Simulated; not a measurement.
# Formation energy and levels of the vacancy V_Cl in SrCl2 (Fm-3m), part 2 of 2

Charge states of V_Cl in SrCl2 (Fm-3m), set against the band edges. Model: a cell of 24 host atoms with 1 Cl taken out.

Place-levels on PBE0 runs: charge-transition levels and formation energies with image-charge correction and potential alignment at the atomic sites.

So far. Step 11 (Levels against the band edges, PBE, a 2×2×2 Γ-centred …): Under PBE the gap is 5.24 eV, (0/−1) 5.08 eV. Step 13 (Placing the levels, PBE, a 3×3×3 Γ-centred mesh): Under PBE the gap is 5.24 eV, (0/−1) 5.07 eV.

In doubt: a hybrid run on one k-point (in some of the runs), which bears on gaps, levels and energies.

### Step 14. place-levels, PBE0

A charged cell interacts with its images and the background, and its potential has another zero than the host's. place-levels removes the first by a point-charge model, screened by the static dielectric constant since the ions have relaxed around the charge, and the second by comparing potentials at atoms far from the defect.

The host is a run of the defect-free crystal in the same cutoffs, grids and k-points, so that basis and sampling errors cancel in part in the differences. The host is run in a cell of 3 atoms on a matching mesh. Its band edges are searched through the zone by a band path, so the gap is smaller than, or equal to, that on the mesh. Chemical potentials are energies per atom of Cl (Cl2 molecule), run with the same functional and cutoff.

Input file levels.hyb.yaml:

```yaml
host:
  run: host.hyb.run
states: [qm1.hyb.run, q0_M1.hyb.run]
geometry_from:
  qm1.hyb.run: qm1.relax.run
  q0_M1.hyb.run: q0_M1.relax.run
chemical_potentials:
  Cl:
    energy: -1080.274349
    dataset: "<sha256 of the dataset>"
```

On the command line:

```console
> dft place-levels levels.hyb.yaml -- --threads 4 --pin off --max-ram 9420MiB
```

Numbers of over 12 decimals in the logs are rounded to 6 here.

The program printed:

```text
(0/-1) 6.078 eV above the valence edge, 1.178 eV under the conduction edge
formation energy of charge 0: +4.455 eV with the Fermi level at the valence edge
formation energy of charge -1: +10.534 eV with the Fermi level at the valence edge
  edges by pbe0, gap 7.256 eV; the host is sampled to repeats of 9.95 Å
  the defect's cells are sampled to repeats of 9.95 Å, like sampling
  charge 0: +0.000 eV for its dipole among its images, +0.000 omitted
  charge -1: -44628.7906 eV with its correction of +0.548 eV, at epsilon 7.8, aligned at sites: -0.2472 eV, mean over 13 atomic sites at or beyond 4.98 Å from the defect at [0.3750, 0.3750, 0.3750], with +0.000000 for the charge's moments and without [...]
  of the host: a hybrid's levels can ripple along a path where its exchange mesh is coarse, and an extremum then takes the crest, of which none of its warnings tells: converge the edges in the exchange mesh (kpoints.mp_grid)
  of states[1] (q0_M1.hyb.run): its only k-point is the zone centre, where a defect's energies can be off by tenths of an eV or more: see "From the zone centre to a mesh" in the quickstart; [...]
  of states[0] (qm1.hyb.run): how wide its charge is, is not read beside other atoms or cores, and a band state would take no correction. [...]
```

Wall time 0.1 s (4 threads of Arm Neoverse V1, shared host).

Under PBE0 the gap is 7.26 eV, (0/−1) 6.08 eV; the stage before (PBE, at other k-points) gave a gap of 5.24 eV and levels within 1.01 eV of these.

Levels between the charges placed, in eV above the valence top:

```tsv
	gap (eV)	(0/−1)
PBE0	7.26	6.08
```

Corrections by state:

```tsv
charge	moment (μB)	image terms and alignment (eV)	band filling (eV)	ε used	over the lowest of its charge, as the program ranks them, band filling apart (eV)
0	1.0	0.000	-	-	0.000
−1	0.0	0.548	-	7.80	0.000
```

From the program's caveats on the states, each cut to its opening words:

- charge 0 (1 μB), −1: its only k-point is the zone centre, where a defect's energies can be off by tenths of an eV or more
- charge 0 (1 μB): its alignment with the host at atomic sites is doubtful: the mean over the far sites moves by +0.0682 eV from their farther parts to their nearer, more than [...]
- charge 0 (1 μB): flagged: stability check not made
- charge −1: how wide its charge is, is not read beside other atoms or cores, and a band state would take no correction
- charge −1: its alignment with the host at atomic sites is doubtful: the mean over the far sites moves by -0.1149 eV from their farther parts to their nearer, more than [...]

Chemical potentials of the elements' reference phases, run alike. Formation energy by charge state (elemental references; gap 7.26 eV):

```tsv
charge	at valence top (eV)	at conduction bottom (eV)	correction included (eV)
0	4.46	4.46	0.00
−1	10.53	3.28	0.55
```

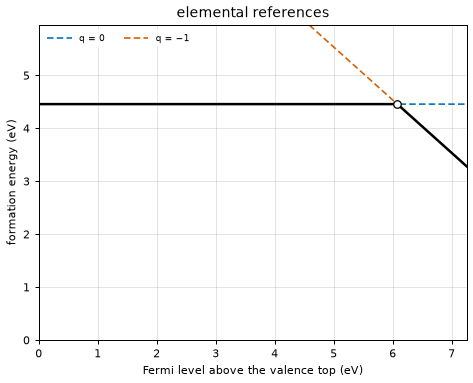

Formation energy against Fermi level; the thick line follows the lowest charge state and circles mark the transition levels.

Charge transition levels, in eV, zero at the valence-band top of the host:

```tsv
	conduction bottom	valence top
V_Cl	7.26	0.00
```

```tsv
	level	energy (eV)
V_Cl	(0/−1)	6.08
```

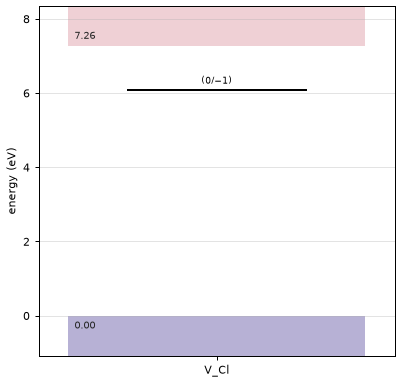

Charge transition levels. Shaded: valence and conduction bands.

### Step 15. Another choice

The levels are placed again with one choice changed, to see how much they rest on it.

levels.hyb.try.yaml is levels.hyb.yaml with these lines changed:

```diff
+epsilon: 500.0
+static_epsilon: 500.0
```

On the command line:

```console
> dft place-levels levels.hyb.try.yaml -- --threads 4 --pin off --max-ram 9420MiB
```

The program printed:

```text
(0/-1) 5.876 eV above the valence edge, 1.380 eV under the conduction edge
formation energy of charge 0: +4.455 eV with the Fermi level at the valence edge
formation energy of charge -1: +10.332 eV with the Fermi level at the valence edge
  edges by pbe0, gap 7.256 eV; the host is sampled to repeats of 9.95 Å
[... the lines on each state left out ...]
```

Elapsed: 0.1 s, on 4 threads of Arm Neoverse V1, shared host.

The change: a very large dielectric constant, which removes the point-charge term and changes the alignment.

Levels in eV above the valence top; the changed ones are not the defect's:

```tsv
	gap (eV)	(0/−1)
changed	7.26	5.88
as set up	7.26	6.08
```

The largest shift is 0.20 eV.

### Step 16. The ladder

Levels between neighbouring charges, in eV above each run's own valence top:

```tsv
	gap (eV)	(0/−1)	CPU time a state at this stage (restarts are quicker than cold starts)
PBE on ideal sites, zone centre alone	5.23	5.02	15 s
PBE, zone centre alone (relaxations)	5.23	4.62	39 s
PBE, (¼, ¼, ¼)	5.24	4.86	41 s
PBE, 2×2×2 shifted mesh	5.24	5.07	2 min
PBE, 2×2×2 Γ-centred mesh	5.24	5.08	96 s
PBE, 3×3×3 Γ-centred mesh	5.24	5.07	6.5 min
PBE0 on PBE structures, zone centre alone	7.26	6.08	2.2 min
```

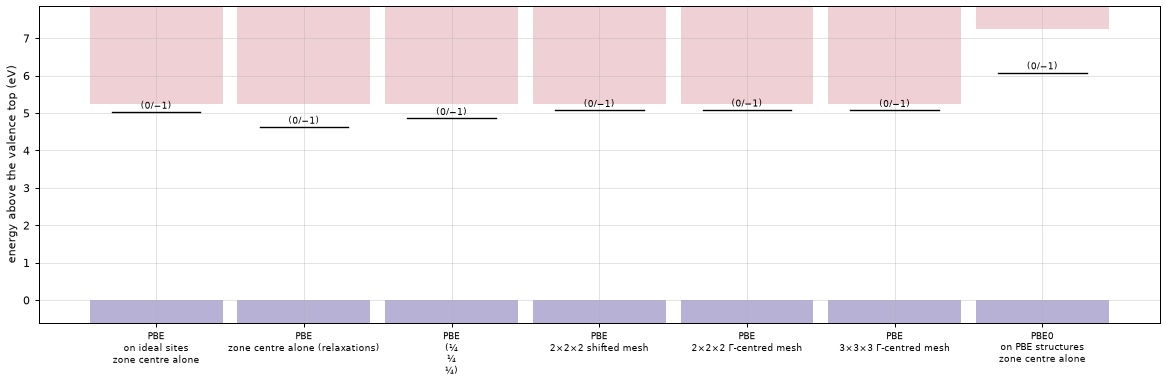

Levels between stable charges at each rung, each against its own band edges (shaded).

### Step 17. What came out

```
gap of the host                                                             : 7.26 eV (PBE0)
level (0/minus 1)                                                           : 6.08 eV above the valence top
lowest of the charges placed, just above the valence top (0.02 eV)          : 0
lowest of the charges placed, just below the conduction bottom (0.02 eV)    : −1
lowest formation energy at mid-gap of the charges run, elemental references : 4.46 eV
```

What this shows: Of the charges placed (−1 and 0), the lowest changes at 6.08 eV (0/−1) above the valence top, in a gap of 7.26 eV. Charges above 0 and below −1 were not placed, so these runs say nothing of levels that involve them. States placed: 0 at 1 μB; −1 at 0 μB. Other spin states or structures, where not listed, weren't placed. Under PBE, the change of sampling (one point at (¼, ¼, ¼) against a 3×3×3 Γ-centred mesh) moves a level by 0.22 eV, which is the scale of doubt on levels at the coarser sampling. Under PBE, the change of sampling (one point at (¼, ¼, ¼) against a 2×2×2 Γ-centred mesh) moves a level by 0.23 eV, which is the scale of doubt on levels at the coarser sampling. Under PBE, the change of sampling (one point at (¼, ¼, ¼) against a 2×2×2 shifted mesh) moves a level by 0.22 eV, which is the scale of doubt on levels at the coarser sampling. Under PBE, the change of sampling (the zone centre alone against a 3×3×3 Γ-centred mesh) moves a level by 0.45 eV, which is the scale of doubt on levels at the coarser sampling. Under PBE, the change of sampling (the zone centre alone against a 2×2×2 Γ-centred mesh) moves a level by 0.46 eV, which is the scale of doubt on levels at the coarser sampling. Under PBE, the change of sampling (the zone centre alone against a 2×2×2 shifted mesh) moves a level by 0.45 eV, which is the scale of doubt on levels at the coarser sampling. Under PBE, the change of sampling (the zone centre alone against one point at (¼, ¼, ¼)) moves a level by 0.23 eV, which is the scale of doubt on levels at the coarser sampling. The program doubts the alignment of potentials for at least one state, a sign that the cell is small. Limits: sampling at the zone centre alone can move energies of charged and open-shell states by tenths of an eV or more in cells of this size; where a gas molecule sets a chemical potential or the host's formation energy, its binding is uncorrected; the structures are those of PBE.

[Logs are printed without paths, hosts, clocks, repeated set-up lines and the standing remarks that a program may print on its own settings, such as how far it seeks lower states.]

[Hosts, paths, dates, database ids (printed as entryN), source tags and the programs' standing remarks are cut or masked in the printed files.]

[Where a table of states has a column of steps, it counts the stored structures, which are thinned; the runs took as many ionic steps or more.]

[A defect's name tells the site on which it was built; relaxed atoms can leave that site.]

[For some hosts the program warned that the k-mesh of the response run may be too coarse for force constants and the static dielectric constant; such warnings are not shown here.]
